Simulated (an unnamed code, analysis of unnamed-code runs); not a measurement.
# V_H in monolayer AlHO2: energy, spin and levels, part 2 of 3

Question: what does V_H cost in monolayer AlHO2, which spin state does it take, and where do its states lie against the vacuum level? Model: a cell of 96 host atoms with 1 H taken out, with vacuum above and below.

unnamed code; plane-wave PAW DFT, PBEsol; supercells relaxed in a periodic cell with vacuum, the primitive cell and the final single points with the Coulomb interaction cut along the normal.

So far. Step 4 (Band edges against the vacuum level): The band edges were searched for over the zone, on the density of this mesh. The valence top lies 5.71 eV and the conduction bottom 1.36 eV below the vacuum level: a gap of 4.35 eV.

### Step 5. Relaxing the neutral defect

Level of this step: plane-wave PAW DFT, PBEsol, fully periodic cell with vacuum; relaxation of a defect in a monolayer at fixed charge, a uniform background where charged (unnamed code).

Atoms start from random displacements, so no symmetry is imposed. The relaxation runs in a plain periodic cell, 19 Å high against 37 Å with the cut-off, with 14 Å between the perfect sheet and its image; that is cheaper, but a defect with a dipole feels the field of its images there. The electron count is odd, and the moment is held at 1 μB.

The input, q0_M1.relax/input.yaml:

```yaml
crystal:
  lattice:
    - [11.52474443, 0.0, 0.0]
    - [0.0, 10.97845583, 0.0]
    - [0.0, 0.0, 19.0]
  atoms:
    - { symbol: Al, position: [0.0, 0.01046097, 0.4556157] }
    - { symbol: Al, position: [0.125, 0.17712764, 0.5443843] }
    - { symbol: H, position: [0.25, 0.10399787, 0.63833266] }
[... 1 atom line left out ...]
    - { symbol: O, position: [0.25, 0.17658985, 0.47375236] }
    - { symbol: O, position: [0.25, 0.17691797, 0.60927552] }
[... 3 atom lines left out ...]
    - { symbol: Al, position: [0.125, 0.51046097, 0.5443843] }
    - { symbol: H, position: [0.25, 0.43733121, 0.63833266] }
[... 1 atom line left out ...]
    - { symbol: O, position: [0.25, 0.50992318, 0.47375236] }
    - { symbol: O, position: [0.25, 0.51025131, 0.60927552] }
    - { symbol: O, position: [0.125, 0.34325651, 0.52624764] }
[... 3 atom lines left out ...]
    - { symbol: H, position: [0.25, 0.77066454, 0.63833266] }
[... 2 atom lines left out ...]
    - { symbol: O, position: [0.25, 0.84358464, 0.60927552] }
[... 3 atom lines left out ...]
    - { symbol: Al, position: [0.375, 0.17712764, 0.5443843] }
    - { symbol: H, position: [0.5, 0.10399787, 0.63833266] }
[... 1 atom line left out ...]
    - { symbol: O, position: [0.5, 0.17658985, 0.47375236] }
    - { symbol: O, position: [0.5, 0.17691797, 0.60927552] }
[... 2 atom lines left out ...]
    - { symbol: Al, position: [0.25, 0.34379431, 0.4556157] }
    - { symbol: Al, position: [0.375, 0.51046097, 0.5443843] }
[... 1 atom line left out ...]
    - { symbol: O, position: [0.5, 0.50992318, 0.47375236] }
    - { symbol: O, position: [0.5, 0.51025131, 0.60927552] }
    - { symbol: O, position: [0.375, 0.34325651, 0.52624764] }
    - { symbol: O, position: [0.375, 0.34358464, 0.39072448] }
    - { symbol: Al, position: [0.25, 0.67712764, 0.4556157] }
    - { symbol: Al, position: [0.375, 0.84379431, 0.5443843] }
    - { symbol: H, position: [0.5, 0.77066454, 0.63833266] }
[... 2 atom lines left out ...]
    - { symbol: O, position: [0.5, 0.84358464, 0.60927552] }
    - { symbol: O, position: [0.375, 0.67658985, 0.52624764] }
[... 2 atom lines left out ...]
    - { symbol: Al, position: [0.625, 0.17712764, 0.5443843] }
    - { symbol: H, position: [0.75, 0.10399787, 0.63833266] }
[... 1 atom line left out ...]
    - { symbol: O, position: [0.75, 0.17658985, 0.47375236] }
    - { symbol: O, position: [0.75, 0.17691797, 0.60927552] }
[... 2 atom lines left out ...]
    - { symbol: Al, position: [0.5, 0.34379431, 0.4556157] }
    - { symbol: Al, position: [0.625, 0.51046097, 0.5443843] }
    - { symbol: H, position: [0.75, 0.43733121, 0.63833266] }
[... 1 atom line left out ...]
    - { symbol: O, position: [0.75, 0.50992318, 0.47375236] }
    - { symbol: O, position: [0.75, 0.51025131, 0.60927552] }
    - { symbol: O, position: [0.625, 0.34325651, 0.52624764] }
    - { symbol: O, position: [0.625, 0.34358464, 0.39072448] }
    - { symbol: Al, position: [0.5, 0.67712764, 0.4556157] }
    - { symbol: Al, position: [0.625, 0.84379431, 0.5443843] }
    - { symbol: H, position: [0.75, 0.77066454, 0.63833266] }
[... 2 atom lines left out ...]
    - { symbol: O, position: [0.75, 0.84358464, 0.60927552] }
    - { symbol: O, position: [0.625, 0.67658985, 0.52624764] }
[... 9 atom lines left out ...]
    - { symbol: Al, position: [0.75, 0.34379431, 0.4556157] }
    - { symbol: Al, position: [0.875, 0.51046097, 0.5443843] }
[... 4 atom lines left out ...]
    - { symbol: O, position: [0.875, 0.34325651, 0.52624764] }
[... 1 atom line left out ...]
    - { symbol: Al, position: [0.75, 0.67712764, 0.4556157] }
[... 6 atom lines left out ...]
    - { symbol: O, position: [0.875, 0.67691797, 0.39072448] }
basis:
  ecutwfc: 420
  xc_grid: 2
hamiltonian:
  xc: pbesol
kpoints:
  mp_grid: { grid: [1, 1, 1] }
magnetization:
  spin_polarized: true
  initial_magnetization: 1
  spin_locking: { lock_magnetization: hard }
scf:
  occupations: { method: fixed }
  max_iter: 80
output:
  forces: true
relax:
  f_tol: 0.02
  max_steps: 80
  random_displacement: { amplitude: 0.03, seed: 4677 }
```

Command:

```
$ dft run input.yaml --threads 4 --pin off --max-ram 15073MiB --backend cpu --events-out ev --progress --plain --runs-dir out
```

Numbers of over 12 decimals in the logs are rounded to 6 here.

The program printed:

```text
[...]
Crystal: 95 atoms, lattice volume = 2403.954 Å³
Basis set: ecut = 420 eV, 47001 PW (Γ), exchange–correlation on 160×150×256 points (8 copies of the dense FFT grid, shifted against one another)
Bands: 287, of which v1, the nominal top of the filled ones, is band 192 counted from 1 (191 counted from 0)
Symmetry: 1 space group operations
k-points: 1
[...]
Starting moments: Σ|m| = 1 μB on 95 of 95 sites
[...]
SCF iter   1: F=—  HF=-40033.106622 eV  |F-HF|=—  |Δ(HF+E_count)|=         —  Δρ=4.76e-2 (↑4.66e-2 ↓4.76e-2)  dr2=2.13e2  dr2_m=1.18e0  M=1.000 μB ∫|m|=1.038 μB  β_m=0.30  ethr=3.10e-3  ⟨swp⟩=6.0  Hψ=2162  notcnv=0  defer=182
[...]
spin=Collinear: Resta preconditioning applied to the charge; magnetization (m = ρ↑ − ρ↓) channel mixes plain (no charge-response kernel on spin).
SCF iter   2: F=—  HF=-39973.918347 eV  |F-HF|=—  |Δ(HF+E_count)|=    5.92e1  Δρ=1.90e-2 (↑1.81e-2 ↓1.90e-2)  dr2=3.66e1  dr2_m=1.33e-1  M=1.000 μB ∫|m|=1.053 μB  β_m=0.37  ethr=3.10e-3  ⟨swp⟩=3.0  Hψ=1255  notcnv=0  defer=187
[...]
SCF iter  15: F=-39963.947976 eV  HF=-39963.947976 eV  |F-HF|=1.25e-7  |Δ(HF+E_count)|=   8.56e-8  Δρ=3.32e-6 (↑1.65e-6 ↓3.32e-6)  dr2=2.39e-7  dr2_m=7.17e-8  M=1.000 μB ∫|m|=1.087 μB  ethr=3.68e-10  ⟨swp⟩=3.0  Hψ=1109  notcnv=0
SCF 1 converged in 15 iterations: F = -39963.947976 eV  dr2 = 2.39e-7
[...]
relax step   1: F+E_penalty+E_count = -39963.94797617 eV  Δ(F+E_penalty+E_count) = +0.000e0 eV  max|allowed force component| = 1.719e0 eV/Å  Δτ_max = 0.0000 Å  (15 SCF iters, dr2 threshold 1.00e-5 eV, accepted)
[...]
relax step   2: F+E_penalty+E_count = -39964.58129020 eV  Δ(F+E_penalty+E_count) = -6.333e-1 eV  max|allowed force component| = 6.600e-1 eV/Å  Δτ_max = 0.0412 Å  (8 SCF iters, dr2 threshold 1.00e-4 eV, accepted)
relax step   3: F+E_penalty+E_count = -39964.77336453 eV  Δ(F+E_penalty+E_count) = -1.921e-1 eV  max|allowed force component| = 2.273e-1 eV/Å  Δτ_max = 0.2000 Å  (10 SCF iters, dr2 threshold 2.72e-5 eV, accepted)
relax step   4: F+E_penalty+E_count = -39964.79073364 eV  Δ(F+E_penalty+E_count) = -1.737e-2 eV  max|allowed force component| = 3.236e-1 eV/Å  Δτ_max = 0.1739 Å  (10 SCF iters, dr2 threshold 6.13e-6 eV, accepted)
relax step   5: F+E_penalty+E_count = -39964.80822666 eV  Δ(F+E_penalty+E_count) = -1.749e-2 eV  max|allowed force component| = 3.044e-1 eV/Å  Δτ_max = 0.2000 Å  (10 SCF iters, dr2 threshold 1.24e-5 eV, accepted)
relax step   6: F+E_penalty+E_count = -39964.83580007 eV  Δ(F+E_penalty+E_count) = -2.757e-2 eV  max|allowed force component| = 5.256e-2 eV/Å  Δτ_max = 0.1688 Å  (8 SCF iters, dr2 threshold 8.20e-5 eV, accepted)
relax step   7: F+E_penalty+E_count = -39964.83580964 eV  Δ(F+E_penalty+E_count) = -9.565e-6 eV  max|allowed force component| = 5.304e-2 eV/Å  Δτ_max = 0.0000 Å  (6 SCF iters, accepted)
relax step   8: F+E_penalty+E_count = -39964.83949309 eV  Δ(F+E_penalty+E_count) = -3.683e-3 eV  max|allowed force component| = 2.079e-2 eV/Å  Δτ_max = 0.0579 Å  (10 SCF iters, accepted)
[...]
relax step   9: F+E_penalty+E_count = -39964.83991646 eV  Δ(F+E_penalty+E_count) = -4.234e-4 eV  max|allowed force component| = 6.673e-3 eV/Å  Δτ_max = 0.0259 Å  (9 SCF iters, accepted)
SCF converged after 9 iterations
Stability checked in part: among states of this total moment the steps that led to this state did not find it unstable. No probe was made; neither looks for a lower state of another moment (fixed_total_moment; see scf.lower_state_search)
Magnetization: 1.0000 μB (192.0000 up, 191.0000 down)
Absolute magnetization: 1.0881 μB (∫|ρ↑−ρ↓|, with the PAW one-centre terms)
[...]
Per-site moments (μB) at R_I (Å): [(-6.582307244863186e-6, 0.765474), (7.306299071490942e-6, 0.766623), (-4.324931904593982e-6, 0.400729), [... 92 left out ...]
Free energy (F): -39964.839916 eV
[...]
Internal energy: -39964.839916 eV  (E = F + TS)
E sigma→0 (E₀):  -39964.839916 eV
Fermi energy:    -2.305209 (↑ -2.320058, ↓ -2.305209) eV
[...]
--- Forces (eV/Å), atoms counted from 1 ---
  atom   1  Al    -0.00014038     0.00138331    -0.00068527
  atom   2  Al     0.00159410     0.00131318    -0.00060007
  [... 8 atoms left out ...]
  atom  11  H     -0.00667286     0.00263687    -0.00173835
  [... 2 atoms left out ...]
  atom  14  O      0.00148207    -0.00065674     0.00188830
  [... 15 atoms left out ...]
  atom  30  O      0.00037507    -0.00028011    -0.00178291
  [... 3 atoms left out ...]
  atom  34  Al     0.00322711    -0.00335959    -0.00186263
  [... 2 atoms left out ...]
  atom  37  O     -0.00102806     0.00310310     0.00118346
  atom  38  O     -0.00006907     0.00238734     0.00131803
  [... 18 atoms left out ...]
  atom  57  Al    -0.00150620    -0.00100693    -0.00296081
  atom  58  H      0.00665720     0.00258262    -0.00239487
  [... 2 atoms left out ...]
  atom  61  O     -0.00230913    -0.00048926     0.00170833
  atom  62  O     -0.00027782     0.00106561     0.00091628
  [... 33 atoms left out ...]
  max |Σ_I F_I| component: 9.48e-5 eV/Å
--- Relaxed structure (9 steps of the walk, 9 accepted, 0 SCFs on fresh bases) ---
  F+E_penalty+E_count = -39964.83991646 eV   max|allowed force component| = 6.673e-3 eV/Å
  atoms:
    - { symbol: Al, position: [7.373950749625604e-5, 0.010388, 0.455727] }
    - { symbol: Al, position: [0.125192, 0.176912, 0.544825] }
    [... 8 atoms left out ...]
    - { symbol: H, position: [0.253537, 0.444278, 0.641282] }
    [... 2 atoms left out ...]
    - { symbol: O, position: [0.250092, 0.512505, 0.608788] }
    [... 15 atoms left out ...]
    - { symbol: O, position: [0.500072, 0.172389, 0.609509] }
    [... 3 atoms left out ...]
    - { symbol: Al, position: [0.375078, 0.510278, 0.544189] }
    [... 2 atoms left out ...]
    - { symbol: O, position: [0.500084, 0.524641, 0.605710] }
    - { symbol: O, position: [0.376267, 0.343630, 0.526853] }
    [... 18 atoms left out ...]
    - { symbol: Al, position: [0.625079, 0.510256, 0.544200] }
    - { symbol: H, position: [0.746641, 0.444326, 0.641322] }
    [... 2 atoms left out ...]
    - { symbol: O, position: [0.750080, 0.512505, 0.608795] }
    - { symbol: O, position: [0.623890, 0.343631, 0.526852] }
    [... 33 atoms left out ...]
```

Wall time 5.5 min (4 threads of Arm Neoverse V1, shared host); peak memory 3.3 GiB.

In the next tables energies count from the displaced start, and moves from the positions in the input.

Step by step:

| step | energy less that of the first step (eV) | largest force component (eV/Å) |
| --- | --- | --- |
| 1 | 0.0000 | 1.7186 |
| 2 | -0.6333 | 0.6600 |
| 3 | -0.8254 | 0.2273 |
| 4 | -0.8428 | 0.3236 |
| 5 | -0.8603 | 0.3044 |
| 6 | -0.8878 | 0.0526 |
| 7 | -0.8878 | 0.0530 |
| 8 | -0.8915 | 0.0208 |
| 9 | -0.8919 | 0.0067 |

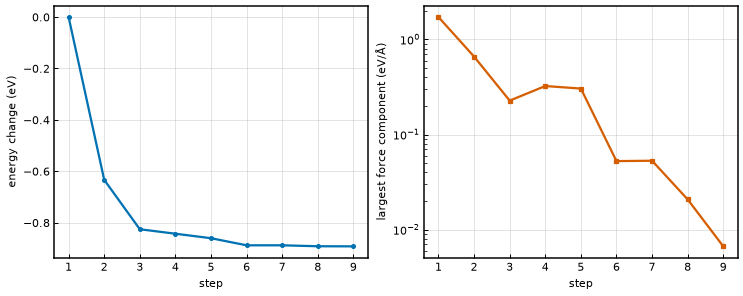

Energy and largest force along the relaxation.

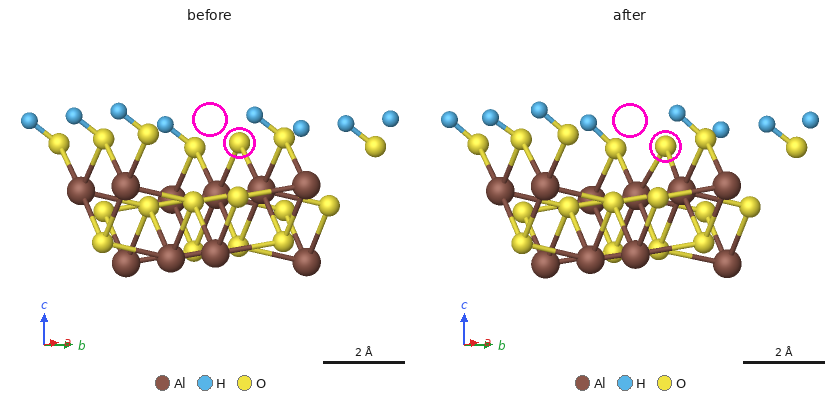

Before and after: the atoms that start within 5 Å of the centre. O37, which moves most, is ringed if it is among them. A ring with no atom in it marks the empty centre. Bonds to atoms that aren't drawn are left out.

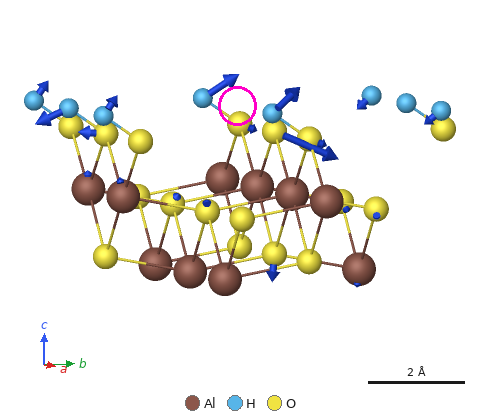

Displacements in the relaxation from the typed sites near the centre, exaggerated; the longest in the cell stands for 0.17 Å. A ring marks the centre wherever it is empty. Bonds to atoms that aren't drawn are left out.

The atoms that moved most (Å, from the sites as typed, ahead of the random displacement):

```csv
atom,dx,dy,dz,length
O37,0.000,0.157,-0.068,0.171
H58,-0.040,0.076,0.057,0.102
H11,0.040,0.075,0.056,0.102
H27,0.000,-0.076,-0.034,0.084
O30,0.000,-0.051,0.004,0.051
O36,0.000,-0.004,-0.049,0.050
H50,-0.003,0.028,0.038,0.047
H28,-0.009,-0.037,0.026,0.046
```

Neighbours of the ideal centre at the end:

```
atom  distance (Å)
 O37         1.141
Al34         2.432
Al57         2.433
 O38         2.753
 O62         2.754
 H11         2.842
 H58         2.844
 O30         2.960
```

With the common shift of the atoms taken out, the largest displacement is 0.17 Å, and the sheet with its defect is 0.07 Å thicker than the perfect one.

(Continued in part 3 of 3.)

[Logs are printed without paths, hosts, clocks, repeated set-up lines and the standing remarks that a program may print on its own settings, such as how far it seeks lower states.]

[Hosts, paths, dates, database ids (printed as entryN), source tags and the programs' standing remarks are cut or masked in the printed files.]

[Maps of the electrostatic potential energy from the unnamed code leave out the sawtooth potential of an applied field or a dipole correction, so their vacuum need not be flat.]
